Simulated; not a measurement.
Run report: ZrSeS, single-point calculation

- system: ZrSeS (slab, 6 atoms in the cell)
- method: DFT PBE+D3(BJ), scalar-relativistic, plane waves, PAW, no spin polarisation

The structure derives from a Materials Project entry. It belongs to a series of runs on one base structure; here: clean surface. Figures and captions count atoms from 1; the log counts them from 0 in places.

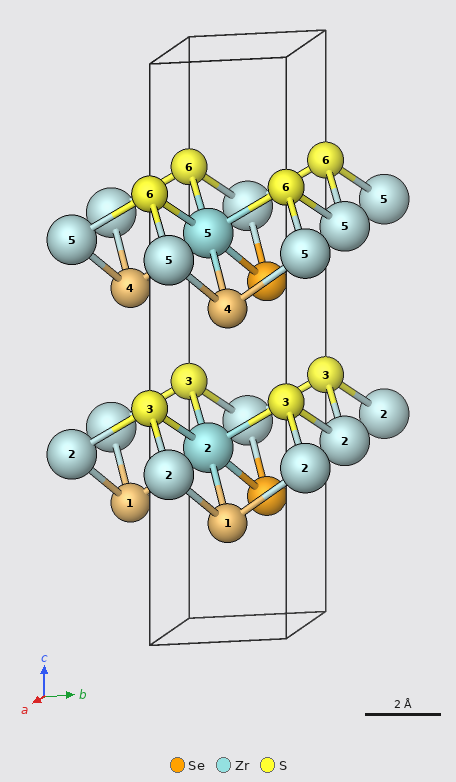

*The input geometry (ball-and-stick view of the cell of the calculation, with the vacuum cut short, seen slightly off an axis; neighbours outside the cell are drawn fainter; atoms are numbered from 1 in the order of the input). An atom can appear more than once, as a periodic image.*

Near neighbours in the periodic cell (some may lie outside the picture): Se has 3 Zr at 2.71 Å; Zr has 3 S at 2.56 Å and 3 Se at 2.71 Å; S has 3 Zr at 2.56 Å.

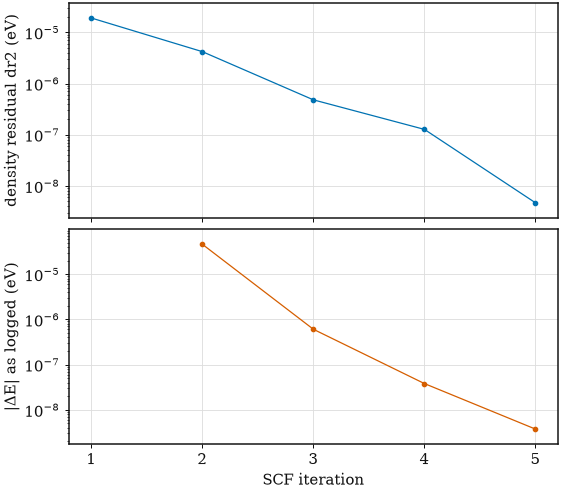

*Convergence of the self-consistent field: density residual dr2 and size of the energy change against the SCF iteration.*

The residual falls at every step.

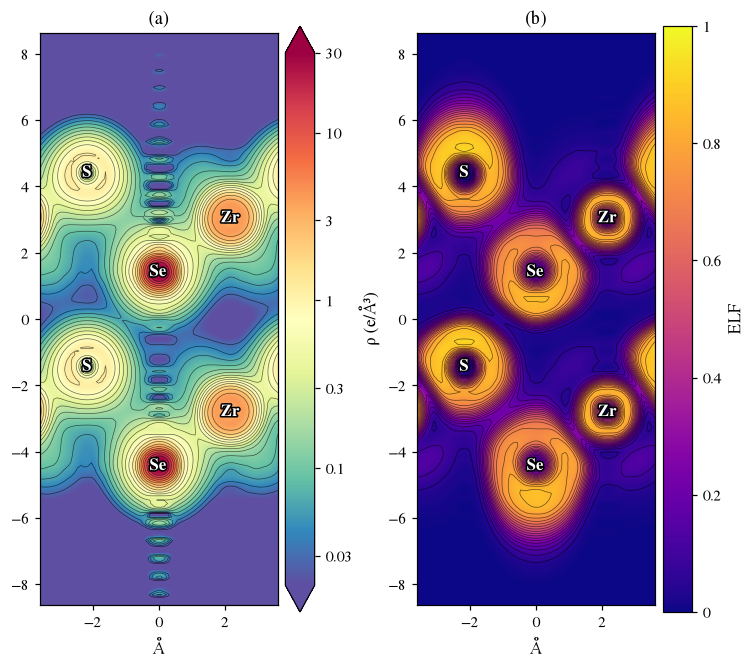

*(a) valence charge density (pseudo); (b) ELF on the (110) plane of the calculation cell, a cut from vacuum to vacuum.*

Atoms in the plane: Se, Zr and S. Zr–Se (2.71 Å): the density is about 0.38 e/Å³ at the midpoint; the ELF is about 0.45 at the midpoint. The density dies away to nearly zero in the vacuum. The strong features right at Zr lie inside the PAW spheres (semicore, d or f shells) and say nothing about bonding. The fields are those of the smooth PAW valence density.

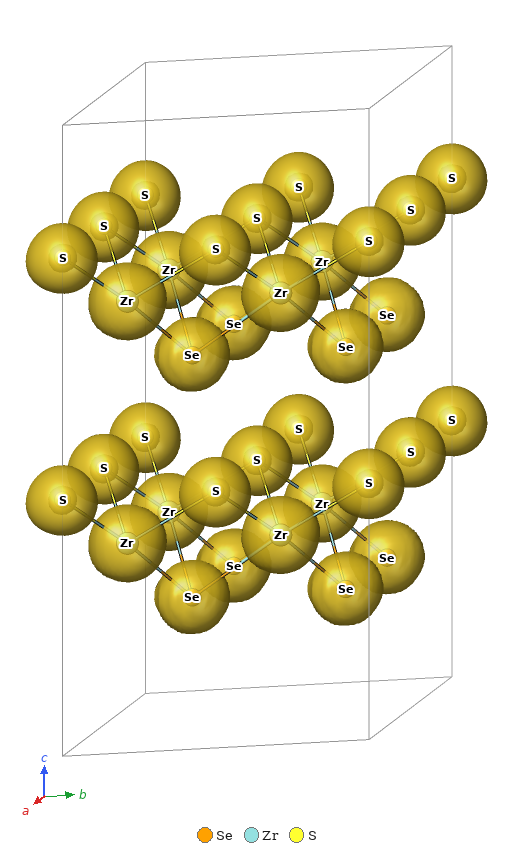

*Isosurface of the valence charge density (pseudo) at 0.8 e/Å³ (yellow), seen slightly off an axis. Sticks mark near contacts.*

At this value the density breaks into separate islands; it holds about 65 % of the electrons treated as valence (semicore included). It is pinched off along the Zr–S (2.56 Å) and Zr–Se (2.71 Å) contacts. On the grid the lowest density along these lines, outside the cores, is 0.43 e/Å³ (Zr–S, 2.56 Å) and 0.38 e/Å³ (Zr–Se, 2.71 Å).

The input and output of the run follow.

## The input
```yaml
crystal:
  lattice:
    - [3.75002383, 0.0, 0.0]
    - [-1.87501192, 3.2476159, 0.0]
    - [0.0, 0.0, 26.2321086114]
  atoms:
    - { symbol: Se, position: [0.3333333339, 0.6666666668, 0.3312745452] }
    - { symbol: Zr, position: [0.666666667, 0.3333333339, 0.3932293802] }
    - { symbol: S, position: [0.0, 0.0, 0.4455359359] }
    - { symbol: Se, position: [0.3333333339, 0.6666666668, 0.5542647084] }
    - { symbol: Zr, position: [0.666666667, 0.3333333339, 0.6161172577] }
    - { symbol: S, position: [0.0, 0.0, 0.6684979385] }
basis:
  ecutwfc: 420.0
  fft_grid_basis: typed
kpoints:
  mp_grid: { grid: [21, 21, 1] }
hamiltonian:
  xc: pbe
  dispersion: d3bj
  pseudopotentials: { kind: paw }
scf:
  occupations: { method: gaussian, width: 0.05 }
output:
  forces: true
  eigenvalues: true
  band_densities:
    - { e_range: [-2.35, -1.55] }
    - { e_range: [-1.55, -0.95] }
    - { e_range: [-0.95, -0.6] }
    - { e_range: [-0.6, 0.0] }
    - { e_range: [0.0, 0.6] }
    - { e_range: [0.6, 0.95] }
    - { e_range: [0.95, 1.55] }
    - { e_range: [1.55, 2.15] }
  band_residual_tolerance: 1.0e-05
  write_potential: true
  elf: true
  write_density: true
  volumetric_format: npy
efield:
  axis: 3
  dipole_correction: true
  ramp_width: 0.04
checkpoint:
  read: start.run
  write: ck
  compress: false
  write_wavefunctions: false
  write_every: 100000
```

Launch command:
```bash
dft run input.yaml --threads 1 --pin off --max-ram 2211MiB --backend cpu --events-out ev --progress --plain --runs-dir out
```

## What the program printed
```
Engine: dft, aarch64-unknown-linux-gnu
Pseudopotentials: kind: paw
Pseudopotential: Se, paw, valence charge 16, recommended cutoff 420 eV (normal), Se.paw
Pseudopotential: Zr, paw, valence charge 12, recommended cutoff 420 eV (normal), Zr.paw
Pseudopotential: S, paw, valence charge 6, recommended cutoff 420 eV (normal), S.paw
Functional definition: PBE
  parameter kappa = 0.804
  parameter beta = 0.06672455060314922
  exchange = pbe_x(kappa = kappa, mu = beta*pi^2/3)
  correlation = pbe_c(beta = beta)
Crystal: 6 atoms, lattice volume = 319.471 Å³
Basis set: ecut = 420 eV, 6279 PW (Γ), exchange–correlation on 54×54×360 points (8 copies of the dense FFT grid, shifted against one another)
Bands: 41, of which v1, the nominal top of the filled ones, is band 34 counted from 1 (33 counted from 0)
Symmetry: 6 space group operations
Space group: P3m1 (ITA 156), of the structure as read, at distance tolerance 6.8e-5 Å
k-points: 48 of 441 (time reversal used)
Non-local potential: Se, projectors of the file, l = 0: 2, l = 1: 2, l = 2: 3, l = 3: 1
Non-local potential: Zr, projectors of the file, l = 0: 3, l = 1: 2, l = 2: 2, l = 3: 2
Non-local potential: S, projectors of the file, l = 0: 2, l = 1: 2, l = 2: 2
PAW form: soft (Blöchl's): semilocal exchange-correlation on the pseudo side does not see the compensation charge
PAW one-centre angular grid: Se, 590 points (default); XC on 64 Gauss nodes
PAW one-centre angular grid: Zr, 590 points (default); XC on 64 Gauss nodes
PAW one-centre angular grid: S, 110 points (default); XC on 64 Gauss nodes
Initial density: read from a saved state, or passed on in memory by an earlier SCF of this step, an earlier step, the calling program or the single point that the run made first
Stability of the state it starts from, as read at its close in the unpolarized treatment: not read negative (Ritz values of 1 − χ₀K, real part plus size of imaginary part, from 0.99 to 1.1, by its mixing steps under the symmetry group of the SCF that read it)
Initial wavefunctions: pseudopotential atomic-orbital guess
Functional: x = pbe(κ = 0.804, μ = 0.2195149727645171), c = pbe(β = 0.06672455060314922)
iter 1 solved again at ethr=7.03e-8 eV; its pass at ethr=3.10e-3 eV (dr2=4.78e-5 eV) is discarded
SCF iter   1: F=—  HF=-21120.534644 eV  |F-HF|=—  |Δ(HF+E_count)|=         —  Δρ=5.02e-5  dr2=1.91e-5  ethr=7.03e-8  p=0.006 e·Å  D=3.49e-3 V/Å  ΔV_dip=-0.09 eV  dr2_dipole=1.89e-6  V_vac-E_F(+/−)=5.47/5.56 eV  ⟨swp⟩=4.6  Hψ=14800  notcnv=0
efield: sawtooth ramp at fractional position 0.9800 (handed on by an earlier solve), width 0.0400; the density the first Hamiltonian is built on has a dipole p = 0.006 e·Å; the dipole correction subtracts the counter field D = 3.49e-3 V/Å, which shifts the + side's vacuum level by -0.09 eV against the − side's; the planar-averaged density in the ramp window peaks in size at 7.7e-7 e/Å³
preconditioner: auto → Resta (q_TF=auto, 2.108 Å⁻¹)  ε∞=3.6  [insulator: Δε(μ)=0.720 eV  Ē_g=7.308 eV  σ=0.050 eV  W_gap=1.00  n_scr=58 (ndim 8)  ℏωp=11.8 eV  f_vac=0.543  D(μ)=0.00/eV (n_scr^D=0)  ε∞_Penn≈3.6  vacuum switching on, ρ_ref=3.9e-3 e/Å³]
SCF iter   2: F=—  HF=-21120.534598 eV  |F-HF|=—  |Δ(HF+E_count)|=   4.61e-5  Δρ=2.02e-5  dr2=4.20e-6  ethr=2.81e-8  p=0.006 e·Å  D=3.28e-3 V/Å  ΔV_dip=-0.09 eV  dr2_dipole=1.40e-6  V_vac-E_F(+/−)=5.47/5.56 eV  ⟨swp⟩=2.0  Hψ=2557  notcnv=0
SCF iter   3: F=—  HF=-21120.534598 eV  |F-HF|=—  |Δ(HF+E_count)|=   6.05e-7  Δρ=1.10e-5  dr2=4.80e-7  ethr=6.18e-9  p=0.006 e·Å  D=3.41e-3 V/Å  ΔV_dip=-0.09 eV  dr2_dipole=5.04e-8  V_vac-E_F(+/−)=5.47/5.56 eV  ⟨swp⟩=2.0  Hψ=2405  notcnv=0
SCF iter   4: F=—  HF=-21120.534598 eV  |F-HF|=—  |Δ(HF+E_count)|=   3.80e-8  Δρ=4.94e-6  dr2=1.27e-7  ethr=1.47e-10  p=0.006 e·Å  D=3.38e-3 V/Å  ΔV_dip=-0.09 eV  dr2_dipole=2.97e-8  V_vac-E_F(+/−)=5.47/5.56 eV  ⟨swp⟩=19.5  Hψ=16426  notcnv=0
SCF iter   5: F=-21120.534598 eV  HF=-21120.534598 eV  |F-HF|=7.95e-9  |Δ(HF+E_count)|=   3.73e-9  Δρ=1.35e-6  dr2=4.66e-9  ethr=1.47e-10  p=0.006 e·Å  D=3.40e-3 V/Å  ΔV_dip=-0.09 eV  dr2_dipole=2.65e-10  V_vac-E_F(+/−)=5.47/5.56 eV  ⟨swp⟩=13.5  Hψ=14472  notcnv=0
SCF 1 converged in 5 iterations: F = -21120.534598 eV  dr2 = 4.66e-9
  greatest PAW one-centre occupation: 1.000 electrons in one spin orbital (limit 2), on the Se atom at site 3 (counted from 0), in its partial waves of l = 2
NSCF: frozen V_eff on 33 k-points
efield: sawtooth ramp at fractional position 0.9800 (kept from the solve that this one continues, or follows in the run), width 0.0400; the density the first Hamiltonian is built on has a dipole p = 0.006 e·Å; the dipole correction subtracts the counter field D = 3.40e-3 V/Å, which shifts the + side's vacuum level by -0.09 eV against the − side's; the planar-averaged density in the ramp window peaks in size at 7.7e-7 e/Å³
SCF converged after 5 iterations
Free energy (F): -21120.534598 eV
Harris-Foulkes:  -21120.534598 eV  (|F-HF|=7.95e-9)
Internal energy: -21120.534598 eV  (E = F + TS)
E sigma→0 (E₀):  -21120.534598 eV
Fermi energy:    0.798037 eV
Dipole field:    D = 0.003414 V/Å  (p = 0.006028 e·Å, saw-weighted, corrected)
Work function:   Φ+ = 5.4698 eV   Φ− = 5.5594 eV
Levels:          The Fermi level and band energies are counted from a zero that moves with the ramp; work functions are not
--- Per-component energies (eV) ---
  E_band       = -1581.086495
  E_kinetic    = 1115.819369
  E_local      = -58067.353758  (includes V_loc(G=0)·N_el)
  E_nonlocal   = -979.411422
  E_hartree    = 28417.195819
  E_xc         = -727.622070
  E_vxc        = -755.006829  (∫ρ·V_xc dr)
  E_paw        = -10929.140266  (= ΣΔE_a)
  E_vpaw       = 270.379802  (= ΣTr[D̂ρ^β])
  E_aug_tail   = -0.001131  (compensation charges beyond the density's cutoff)
  E_efield     = 0.000010  (sawtooth field / dipole correction)
  E_vefield    = 0.092725  (∫n·V_field dr)
  E_ewald      = 20051.845565
  E_disp       = -1.866714  (pairwise vdW)
  E_smearing   = -0.000000  (= −TS)
  E_closure    = -0.000000  (closes the sum)
  Σ components = -21120.534598   (vs F -21120.534598, Δ=0.00e0)
--- Forces (eV/Å), atoms counted from 1 ---
  atom   1  Se    -0.00000000     0.00000000    -0.01041717
  atom   2  Zr     0.00000000    -0.00000000    -0.00988553
  atom   3  S      0.00000000     0.00000000     0.00843402
  atom   4  Se    -0.00000000    -0.00000000     0.00578821
  atom   5  Zr     0.00000000     0.00000000    -0.01523802
  atom   6  S      0.00000000     0.00000000     0.02131401
  max |Σ_I F_I| component: 4.49e-6 eV/Å
--- Band table (eV; the first three rows and the last of 48) ---
  k-point 0: bands = ["-48.8848", "-48.8419", "-46.1660", "-46.1660", "-46.1596", "-46.1596", "-46.1562", "-46.0766", "-46.0766", "-46.0678", "-46.0678", "-46.0621", "-26.9326", "-26.8900", "-26.8109", "-26.8109", "-26.7693", "-26.7693", "-12.5126", "-12.3070", "-11.4904", "-11.2392", "-3.9461", "-3.2811", "-2.4900", "-2.4900", "-2.4594", "-2.4594", "-1.0868", "-0.0376", "0.3146", "0.3146", "0.4386", "0.4386", "1.6577", "1.6577", "1.7000", "1.7000", "2.4790", "2.6627", "5.0384"]
  k-point 1: bands = ["-48.8845", "-48.8417", "-46.1660", "-46.1660", "-46.1596", "-46.1596", "-46.1562", "-46.0766", "-46.0766", "-46.0678", "-46.0678", "-46.0621", "-26.9315", "-26.8889", "-26.8157", "-26.8120", "-26.7741", "-26.7703", "-12.4912", "-12.2862", "-11.4898", "-11.2421", "-3.9197", "-3.2613", "-2.5351", "-2.5151", "-2.4789", "-2.4467", "-1.0051", "-0.0438", "0.1376", "0.2272", "0.2600", "0.3564", "1.7003", "1.7478", "1.7529", "1.7994", "2.5177", "2.7222", "4.8690"]
  k-point 2: bands = ["-48.8836", "-48.8408", "-46.1660", "-46.1659", "-46.1596", "-46.1596", "-46.1562", "-46.0765", "-46.0765", "-46.0678", "-46.0678", "-46.0621", "-26.9285", "-26.8859", "-26.8295", "-26.8149", "-26.7879", "-26.7733", "-12.4287", "-12.2252", "-11.4878", "-11.2506", "-3.8431", "-3.2069", "-2.6990", "-2.5852", "-2.4477", "-2.4108", "-0.8365", "-0.3415", "-0.2266", "0.0290", "0.0977", "0.1663", "1.7368", "1.7869", "1.9829", "2.0280", "2.6244", "2.8737", "4.6153"]
  k-point 47: bands = ["-48.8699", "-48.8271", "-46.1657", "-46.1647", "-46.1596", "-46.1594", "-46.1558", "-46.0761", "-46.0754", "-46.0679", "-46.0674", "-46.0617", "-26.9586", "-26.9498", "-26.9175", "-26.9080", "-26.8791", "-26.8365", "-11.4258", "-11.3849", "-11.2579", "-11.1499", "-3.3544", "-3.2172", "-3.1556", "-3.0978", "-2.8879", "-2.7959", "-1.8683", "-1.6442", "-1.5571", "-1.5439", "-1.4650", "-1.2812", "2.3361", "2.3847", "2.8364", "2.9715", "3.0816", "3.3403", "4.8784"]
--- Band densities, each state counted as filled ---
  window                                       electrons  max residual (eV)  cut levels
  e_range: [-2.35, -1.55]                       4.167800             3.5e-9           0
  e_range: [-1.55, -0.95]                       3.074830             3.2e-9           0
  e_range: [-0.95, -0.6]                        0.848073             2.4e-9           0
  e_range: [-0.6, 0]                            0.099773             2.4e-9           0
  e_range: [0, 0.6]                             0.544218             1.5e-6           0
  e_range: [0.6, 0.95]                          1.297052             2.4e-6           0
  e_range: [0.95, 1.55]                         2.675737             2.2e-6           0
  e_range: [1.55, 2.15]                         2.285714             2.0e-6           0
```

## File band_densities.tsv
```
# window	n_electrons	max_residual_ev	n_cut_levels
# fermi_ev = 0.798037
# range_zeros_ev = 0.798037
# range_zeros_ev: from where a range's energies are measured, in spin up and in spin down where the run solves two channels
e_range_-2.35_-1.55	4.167800	3.524e-9	0
e_range_-1.55_-0.95	3.074830	3.237e-9	0
e_range_-0.95_-0.6	0.848073	2.393e-9	0
e_range_-0.6_0	0.099773	2.429e-9	0
e_range_0_0.6	0.544218	1.518e-6	0
e_range_0.6_0.95	1.297052	2.432e-6	0
e_range_0.95_1.55	2.675737	2.187e-6	0
e_range_1.55_2.15	2.285714	1.985e-6	0
```

## Key numbers

```json
{"quantity": "outcome", "value": "converged"}
{"quantity": "electrons treated", "value": "68"}
{"quantity": "free energy", "value": "−21120.5346 eV"}
{"quantity": "work function, top face", "value": "5.47 eV"}
{"quantity": "work function, bottom face", "value": "5.56 eV"}
{"quantity": "Fermi energy", "value": "0.798 eV"}
{"quantity": "gap on the k-point mesh", "value": "0.72 eV"}
{"quantity": "work function (upper face)", "value": "5.47 eV"}
{"quantity": "largest force (length of the vector)", "value": "0.021 eV/Å"}
{"quantity": "hardware", "value": "1 thread of Arm Neoverse V1, 112 GiB of memory available, shared host"}
{"quantity": "wall time", "value": "2.5 min"}
{"quantity": "peak memory", "value": "0.8 GiB"}
```
